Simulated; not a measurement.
# Which axis? Three views of ZnCu₂SiTe₄

ZnCu₂SiTe₄ (space group I4̄2m, No. 121), with a = 5.942 Å and c = 11.789 Å. Cell and atoms were relaxed with PBEsol.

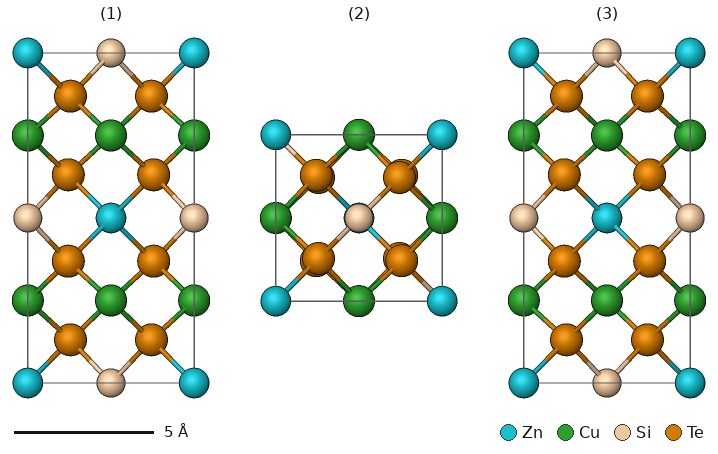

## Read from the plot

1. Which panel looks down c?

## Answers

1. Panel (2). Down c the outline of a tetragonal cell is a square, 5.94 Å on a side. The other two show rectangles of 5.94 by 11.79 Å.

Atoms that lie behind one another merge in such a view: the 31 balls drawn show at 23 places down a, 23 places down b and 16 places down c.

The run says nothing on whether this crystal structure is the stable one.

Measured cost: 15 min on 4 threads of Arm Neoverse V2, shared host (cell relaxation, PBEsol, spin-orbit, ZnCu2SiTe4, 8 atoms, k-mesh 8×8×8, cutoff 420 eV).
